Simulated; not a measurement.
# BAsH (quartet): wB97M-V, B2PLYP over vertical spin and charge gaps, def2-QZVPP

How well do these functionals follow the top wave-function level for BAsH (quartet) over vertical spin and charge gaps?

Computed with an electronic-structure code, Gaussian basis. Level: def2-QZVPP, all electrons in the functionals, frozen cores in the correlation of double hybrids and RPA.

The runs, in order: wB97M-V, B2PLYP, at charge 0, quartet; charge 0, doublet; charge 0, sextet; charge 1, triplet; charge 1, quintet.

10 further runs of the same task are left out: 10 set aside as unsound or not needed. Runs told in other sessions of the task aren't counted.

## Step 1: The system

The geometry is a PBE0/def2-TZVP stationary point (not a proven minimum). No spin-orbit coupling is included. The filled d shell of As may be among the frozen orbitals whatever the setting's name suggests.

3 atoms, charge 0, spin multiplicity 4.

Atoms are counted from 1 here; the program's logs count them from 0.

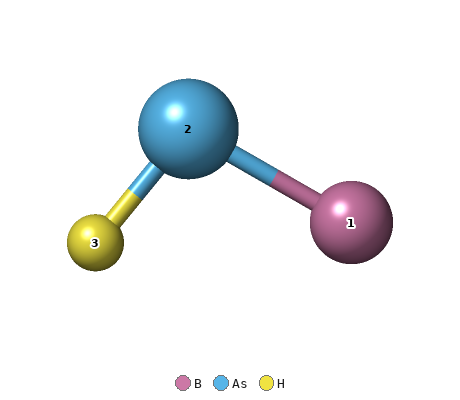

The structure; boron pink, arsenic blue, hydrogen yellow; atoms are numbered from 1 in the order of the file.

No dispersion term is added; wB97M-V holds VV10 nonlocal correlation.

The geometry shown and the zero of energy belong to the point charge 0, quartet. The yardstick, RCCSD(T), and other wave-function levels (R restricted, U unrestricted, valence and pair active spaces) come from earlier runs.

## Step 2: wB97M-V, charge 0, quartet

in.yaml

```yaml
crystal:
  periodic: [false, false, false]
  atoms:
    - {symbol: B, position_ang: [0.000000, 0.070014, 1.734991]}
    - {symbol: As, position_ang: [0.000000, -0.030035, -0.242675]}
    - {symbol: H, position_ang: [0.000000, 1.481599, -0.570889]}
basis:
  gaussian: {orbitals: "def2-QZVPP.json"}
magnetization: {spin_polarized: true, initial_magnetization: 3}
hamiltonian: {xc: {name: wB97M-V}}
output: {orbitals: {seedname: orbitals}}
```

Run with:

```bash
$ dft run in.yaml --threads 1 --pin off --events-out ev --progress --plain --max-ram 2393MiB
```

Standard output:

```text
Functional definition: wB97M-V
  name "wB97M-V"
  cite "Mardirossian & Head-Gordon, J. Chem. Phys. 144, 214110 (2016) doi:10.1063/1.4952647"
  cite "Becke, J. Chem. Phys. 107, 8554 (1997) doi:10.1063/1.475007"
  cite "Vydrov & Van Voorhis, J. Chem. Phys. 133, 244103 (2010) doi:10.1063/1.3521275"
  # Of w^i u^j: cxij and so on, Table III.
  parameter omega = 0.3/bohr
  parameter cx = 0.15
  parameter cx01 = 1.007
  parameter cx10 = 0.259
  parameter css00 = 0.443
  parameter css04 = -1.437
  parameter css10 = -4.535
  parameter css20 = -3.390
  parameter css43 = 4.278
  parameter cos00 = 1.000
  parameter cos10 = 1.358
  parameter cos20 = 2.924
  parameter cos21 = -8.812
  parameter cos60 = -1.390
  parameter cos61 = 9.142
  parameter b = 6.0
  parameter c = 0.01
  gx(w, u) = 1 - cx + cx01*u + cx10*w
  gss(w, u) = css00 + css04*u^4 + css10*w + css20*w^2 + css43*w^4*u^3
  gos(w, u) = cos00 + cos10*w + (cos20 + cos21*u)*w^2 + (cos60 + cos61*u)*w^6
  exchange = spin_sum(e_x_unif_sr(omega)*gx(b97_w, b97_u_x)) + cx*exact_x_sr(omega) + exact_x_lr(omega)
  correlation = spin_sum(e_c_pw_mod_same_spin*gss(b97_w, b97_u_same))
      + integral(e_c_pw_mod_opposite_spin*gos(b97_w_opposite, b97_u_opposite)) + vv10(b, c)
778 factors; their error is unknown
168 factors; integrals over basis functions are off by at most 1.6e-5 eV
mean field evaluation 1: about -61525.1184 eV, gradient 9.3e0 eV
mean field evaluation 2: about -61525.5660 eV, gradient 7.6e0 eV
mean field evaluation 4: about -61525.8139 eV, gradient 9.9e-1 eV
mean field evaluation 8: about -61525.9451 eV, gradient 1.5e-1 eV
mean field evaluation 16: about -61525.9454 eV, gradient 1.9e-4 eV
mean field -61525.94537495 eV, -2261.0367887457 hartree, gradient 1.1e-5 eV, S^2 3.754071; 1 other end points of the search recorded, 0 dependent functions left out
reference -61525.94541484 eV, -2261.0367902116 hartree; 21, 18 occupied and 155, 158 virtual orbitals, 778 factors
Total energy: -61525.94541484 eV, -2261.0367902116 hartree
```

It took 45 s on 1 thread of Arm Neoverse V2, shared host; peak memory 0.63 GiB.

From the report: ⟨S²⟩ of the determinant 3.754 (pure quartet: 3.75).

## Step 3: wB97M-V, charge 0, doublet

Edit in.yaml of step 2 so:

```diff
@@ -8,3 +8,3 @@
   gaussian: {orbitals: "def2-QZVPP.json"}
-magnetization: {spin_polarized: true, initial_magnetization: 3}
+magnetization: {spin_polarized: true, initial_magnetization: 1}
 hamiltonian: {xc: {name: wB97M-V}}
```

Launched as before.

Standard output:

```text
Functional definition: wB97M-V
  name "wB97M-V"
  cite "Mardirossian & Head-Gordon, J. Chem. Phys. 144, 214110 (2016) doi:10.1063/1.4952647"
  cite "Becke, J. Chem. Phys. 107, 8554 (1997) doi:10.1063/1.475007"
  cite "Vydrov & Van Voorhis, J. Chem. Phys. 133, 244103 (2010) doi:10.1063/1.3521275"
  # Of w^i u^j: cxij and so on, Table III.
  parameter omega = 0.3/bohr
  parameter cx = 0.15
  parameter cx01 = 1.007
  parameter cx10 = 0.259
  parameter css00 = 0.443
  parameter css04 = -1.437
  parameter css10 = -4.535
  parameter css20 = -3.390
  parameter css43 = 4.278
  parameter cos00 = 1.000
  parameter cos10 = 1.358
  parameter cos20 = 2.924
  parameter cos21 = -8.812
  parameter cos60 = -1.390
  parameter cos61 = 9.142
  parameter b = 6.0
  parameter c = 0.01
  gx(w, u) = 1 - cx + cx01*u + cx10*w
  gss(w, u) = css00 + css04*u^4 + css10*w + css20*w^2 + css43*w^4*u^3
  gos(w, u) = cos00 + cos10*w + (cos20 + cos21*u)*w^2 + (cos60 + cos61*u)*w^6
  exchange = spin_sum(e_x_unif_sr(omega)*gx(b97_w, b97_u_x)) + cx*exact_x_sr(omega) + exact_x_lr(omega)
  correlation = spin_sum(e_c_pw_mod_same_spin*gss(b97_w, b97_u_same))
      + integral(e_c_pw_mod_opposite_spin*gos(b97_w_opposite, b97_u_opposite)) + vv10(b, c)
778 factors; their error is unknown
168 factors; integrals over basis functions are off by at most 1.6e-5 eV
mean field evaluation 1: about -61526.5780 eV, gradient 8.4e0 eV
mean field evaluation 2: about -61526.8415 eV, gradient 7.0e0 eV
mean field evaluation 4: about -61527.2217 eV, gradient 9.4e-1 eV
mean field evaluation 8: about -61527.2583 eV, gradient 1.9e-1 eV
mean field evaluation 16: about -61527.3444 eV, gradient 3.7e-3 eV
mean field evaluation 32: about -61527.1998 eV, gradient 8.0e-1 eV
mean field -61527.34437898 eV, -2261.0882011955 hartree, gradient 3.2e-5 eV, S^2 0.774371; 3 other end points of the search recorded, 0 dependent functions left out
reference -61527.34441937 eV, -2261.0882026799 hartree; 20, 19 occupied and 156, 157 virtual orbitals, 778 factors
Total energy: -61527.34441937 eV, -2261.0882026799 hartree
```

Wall time 59 s (1 thread of Arm Neoverse V2, shared host); peak memory 0.63 GiB.

From the report: ⟨S²⟩ of the determinant 0.774 (pure doublet: 0.75).

From charge 0, quartet: -1.399 eV.

## Step 4: wB97M-V, charge 0, sextet

Edit in.yaml of step 3 so:

```diff
@@ -8,3 +8,3 @@
   gaussian: {orbitals: "def2-QZVPP.json"}
-magnetization: {spin_polarized: true, initial_magnetization: 1}
+magnetization: {spin_polarized: true, initial_magnetization: 5}
 hamiltonian: {xc: {name: wB97M-V}}
```

The command is unchanged.

Standard output:

```text
Functional definition: wB97M-V
  name "wB97M-V"
  cite "Mardirossian & Head-Gordon, J. Chem. Phys. 144, 214110 (2016) doi:10.1063/1.4952647"
  cite "Becke, J. Chem. Phys. 107, 8554 (1997) doi:10.1063/1.475007"
  cite "Vydrov & Van Voorhis, J. Chem. Phys. 133, 244103 (2010) doi:10.1063/1.3521275"
  # Of w^i u^j: cxij and so on, Table III.
  parameter omega = 0.3/bohr
  parameter cx = 0.15
  parameter cx01 = 1.007
  parameter cx10 = 0.259
  parameter css00 = 0.443
  parameter css04 = -1.437
  parameter css10 = -4.535
  parameter css20 = -3.390
  parameter css43 = 4.278
  parameter cos00 = 1.000
  parameter cos10 = 1.358
  parameter cos20 = 2.924
  parameter cos21 = -8.812
  parameter cos60 = -1.390
  parameter cos61 = 9.142
  parameter b = 6.0
  parameter c = 0.01
  gx(w, u) = 1 - cx + cx01*u + cx10*w
  gss(w, u) = css00 + css04*u^4 + css10*w + css20*w^2 + css43*w^4*u^3
  gos(w, u) = cos00 + cos10*w + (cos20 + cos21*u)*w^2 + (cos60 + cos61*u)*w^6
  exchange = spin_sum(e_x_unif_sr(omega)*gx(b97_w, b97_u_x)) + cx*exact_x_sr(omega) + exact_x_lr(omega)
  correlation = spin_sum(e_c_pw_mod_same_spin*gss(b97_w, b97_u_same))
      + integral(e_c_pw_mod_opposite_spin*gos(b97_w_opposite, b97_u_opposite)) + vv10(b, c)
778 factors; their error is unknown
168 factors; integrals over basis functions are off by at most 1.6e-5 eV
mean field evaluation 1: about -61518.8256 eV, gradient 1.8e1 eV
mean field evaluation 2: about -61520.0804 eV, gradient 1.6e1 eV
mean field evaluation 4: about -61521.2173 eV, gradient 1.6e0 eV
mean field evaluation 8: about -61521.3763 eV, gradient 1.7e-1 eV
mean field evaluation 16: about -61521.4621 eV, gradient 1.3e-3 eV
mean field -61521.46211687 eV, -2260.8720320503 hartree, gradient 9.7e-6 eV, S^2 8.752193; 0 other end points of the search recorded, 0 dependent functions left out
reference -61521.46215535 eV, -2260.8720334645 hartree; 22, 17 occupied and 154, 159 virtual orbitals, 778 factors
Total energy: -61521.46215535 eV, -2260.8720334645 hartree
```

Run time: 21 s. Hardware: 1 thread of Arm Neoverse V2, shared host; peak memory 0.46 GiB.

From the report: ⟨S²⟩ of the determinant 8.752 (pure sextet: 8.75).

From charge 0, quartet: +4.483 eV.

## Step 5: wB97M-V, charge 1, triplet

Edit in.yaml of step 4 so:

```diff
@@ -8,3 +8,4 @@
   gaussian: {orbitals: "def2-QZVPP.json"}
-magnetization: {spin_polarized: true, initial_magnetization: 5}
+total_charge: 1
+magnetization: {spin_polarized: true, initial_magnetization: 2}
 hamiltonian: {xc: {name: wB97M-V}}
```

Launched as before.

Standard output:

```text
Functional definition: wB97M-V
  name "wB97M-V"
  cite "Mardirossian & Head-Gordon, J. Chem. Phys. 144, 214110 (2016) doi:10.1063/1.4952647"
  cite "Becke, J. Chem. Phys. 107, 8554 (1997) doi:10.1063/1.475007"
  cite "Vydrov & Van Voorhis, J. Chem. Phys. 133, 244103 (2010) doi:10.1063/1.3521275"
  # Of w^i u^j: cxij and so on, Table III.
  parameter omega = 0.3/bohr
  parameter cx = 0.15
  parameter cx01 = 1.007
  parameter cx10 = 0.259
  parameter css00 = 0.443
  parameter css04 = -1.437
  parameter css10 = -4.535
  parameter css20 = -3.390
  parameter css43 = 4.278
  parameter cos00 = 1.000
  parameter cos10 = 1.358
  parameter cos20 = 2.924
  parameter cos21 = -8.812
  parameter cos60 = -1.390
  parameter cos61 = 9.142
  parameter b = 6.0
  parameter c = 0.01
  gx(w, u) = 1 - cx + cx01*u + cx10*w
  gss(w, u) = css00 + css04*u^4 + css10*w + css20*w^2 + css43*w^4*u^3
  gos(w, u) = cos00 + cos10*w + (cos20 + cos21*u)*w^2 + (cos60 + cos61*u)*w^6
  exchange = spin_sum(e_x_unif_sr(omega)*gx(b97_w, b97_u_x)) + cx*exact_x_sr(omega) + exact_x_lr(omega)
  correlation = spin_sum(e_c_pw_mod_same_spin*gss(b97_w, b97_u_same))
      + integral(e_c_pw_mod_opposite_spin*gos(b97_w_opposite, b97_u_opposite)) + vv10(b, c)
778 factors; their error is unknown
168 factors; integrals over basis functions are off by at most 1.6e-5 eV
mean field evaluation 1: about -61517.8777 eV, gradient 9.5e0 eV
mean field evaluation 2: about -61518.3475 eV, gradient 7.2e0 eV
mean field evaluation 4: about -61518.5463 eV, gradient 7.3e-1 eV
mean field evaluation 8: about -61518.5732 eV, gradient 1.4e-1 eV
mean field evaluation 16: about -61518.6557 eV, gradient 2.2e-3 eV
mean field -61518.65565323 eV, -2260.7688964138 hartree, gradient 7.4e-5 eV, S^2 2.004978; 0 other end points of the search recorded, 0 dependent functions left out
reference -61518.65569615 eV, -2260.7688979910 hartree; 20, 18 occupied and 156, 158 virtual orbitals, 778 factors
Total energy: -61518.65569615 eV, -2260.7688979910 hartree
```

It took 22 s on 1 thread of Arm Neoverse V2, shared host; peak memory 0.46 GiB.

From the report: ⟨S²⟩ of the determinant 2.005 (pure triplet: 2.00).

From charge 0, quartet: +7.290 eV.

## Step 6: wB97M-V, charge 1, quintet

Edit in.yaml of step 5 so:

```diff
@@ -9,3 +9,3 @@
 total_charge: 1
-magnetization: {spin_polarized: true, initial_magnetization: 2}
+magnetization: {spin_polarized: true, initial_magnetization: 4}
 hamiltonian: {xc: {name: wB97M-V}}
```

Same command.

Standard output:

```text
Functional definition: wB97M-V
  name "wB97M-V"
  cite "Mardirossian & Head-Gordon, J. Chem. Phys. 144, 214110 (2016) doi:10.1063/1.4952647"
  cite "Becke, J. Chem. Phys. 107, 8554 (1997) doi:10.1063/1.475007"
  cite "Vydrov & Van Voorhis, J. Chem. Phys. 133, 244103 (2010) doi:10.1063/1.3521275"
  # Of w^i u^j: cxij and so on, Table III.
  parameter omega = 0.3/bohr
  parameter cx = 0.15
  parameter cx01 = 1.007
  parameter cx10 = 0.259
  parameter css00 = 0.443
  parameter css04 = -1.437
  parameter css10 = -4.535
  parameter css20 = -3.390
  parameter css43 = 4.278
  parameter cos00 = 1.000
  parameter cos10 = 1.358
  parameter cos20 = 2.924
  parameter cos21 = -8.812
  parameter cos60 = -1.390
  parameter cos61 = 9.142
  parameter b = 6.0
  parameter c = 0.01
  gx(w, u) = 1 - cx + cx01*u + cx10*w
  gss(w, u) = css00 + css04*u^4 + css10*w + css20*w^2 + css43*w^4*u^3
  gos(w, u) = cos00 + cos10*w + (cos20 + cos21*u)*w^2 + (cos60 + cos61*u)*w^6
  exchange = spin_sum(e_x_unif_sr(omega)*gx(b97_w, b97_u_x)) + cx*exact_x_sr(omega) + exact_x_lr(omega)
  correlation = spin_sum(e_c_pw_mod_same_spin*gss(b97_w, b97_u_same))
      + integral(e_c_pw_mod_opposite_spin*gos(b97_w_opposite, b97_u_opposite)) + vv10(b, c)
778 factors; their error is unknown
168 factors; integrals over basis functions are off by at most 1.6e-5 eV
mean field evaluation 1: about -61513.9720 eV, gradient 1.3e1 eV
mean field evaluation 2: about -61514.7413 eV, gradient 7.7e0 eV
mean field evaluation 4: about -61515.0360 eV, gradient 1.2e0 eV
mean field evaluation 8: about -61515.0825 eV, gradient 1.8e-1 eV
mean field evaluation 16: about -61515.1663 eV, gradient 1.5e-3 eV
mean field -61515.16630575 eV, -2260.6406652591 hartree, gradient 3.6e-5 eV, S^2 6.002496; 1 other end points of the search recorded, 0 dependent functions left out
reference -61515.16634943 eV, -2260.6406668644 hartree; 21, 17 occupied and 155, 159 virtual orbitals, 778 factors
Total energy: -61515.16634943 eV, -2260.6406668644 hartree
```

Wall time 46 s (1 thread of Arm Neoverse V2, shared host); peak memory 0.62 GiB.

From the report: ⟨S²⟩ of the determinant 6.002 (pure quintet: 6.00).

From charge 0, quartet: +10.779 eV.

(Continued in part 2 of 2.)
